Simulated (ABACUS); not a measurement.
Input file:

```
INPUT_PARAMETERS
suffix              Ba
calculation         scf
basis_type          pw
pseudo_dir          ./
symmetry            1
dft_functional      pbe
ecutwfc             57
pseudo_rcut         10
nspin               1
nbands              9
ks_solver           dav
smearing_method     fd
smearing_sigma      0.00367493
scf_thr             1e-08
scf_nmax            100
mixing_type         broyden
mixing_beta         0.7
cal_force           1
cal_stress          1
out_chg             1
out_pot             2
out_elf             1
```

Launched as:

```sh
OMP_NUM_THREADS=1 mpirun -np 4 abacus > log
```

Below, planes, directions and counts refer to the conventional cell (a = 4.27 Å, b = 4.31 Å, c = 4.36 Å, α = 108.79°, β = 108.89°, γ = 108.93°).

Space group P-1; changed on purpose from its base cell (cell strained at random at fixed volume).

These are results of ABACUS, ABACUS Kohn-Sham DFT of a periodic cell, PBE, PseudoDojo NC SR 0.4.1 PBE standard, not measurements.

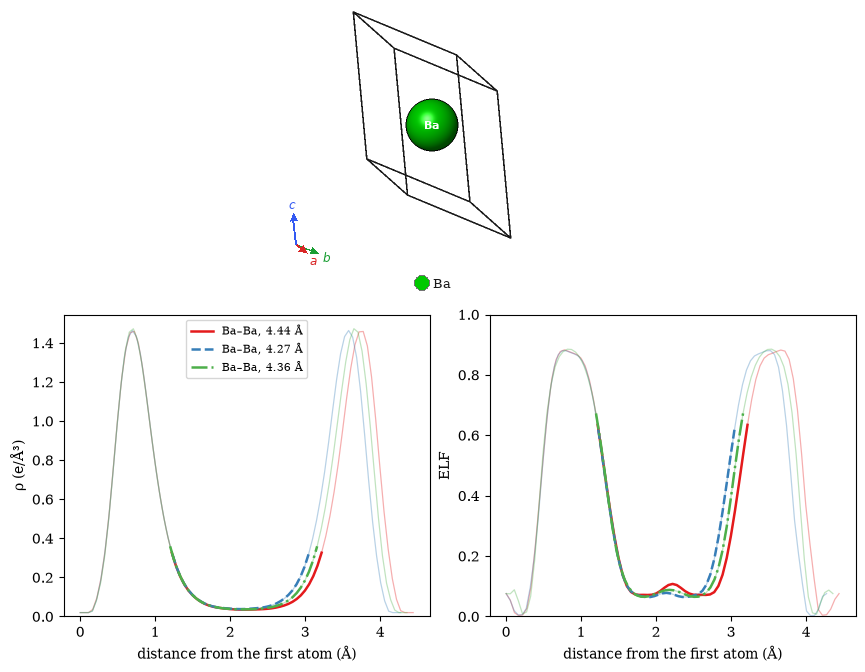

Ba. Valence electron density and electron localisation function along straight lines between neighbouring atoms. Thin, pale parts lie inside the atomic spheres. The structure is drawn too.

In a pseudopotential calculation such maps are meaningful between the atoms, not at the nuclei.

> Compare the contacts.

Ba–Ba (4.44 Å): the density is about 0.04 e/Å³ at the midpoint; the ELF is about 0.10 at the midpoint (no shared electron pair shows on this line).
Ba–Ba (4.27 Å): the density is about 0.04 e/Å³ at the midpoint; the ELF is about 0.10 at the midpoint; no shared electron pair shows on this line.
Ba–Ba (4.36 Å): ρ is about 0.04 e/Å³ halfway; the ELF is about 0.10 at the midpoint; no localised pair shows between them.

The PBE single point behind this took 24 s (wall time) on 4 MPI ranks of Intel Xeon 6975P-C (Granite Rapids). The host was shared, so the time is rough.
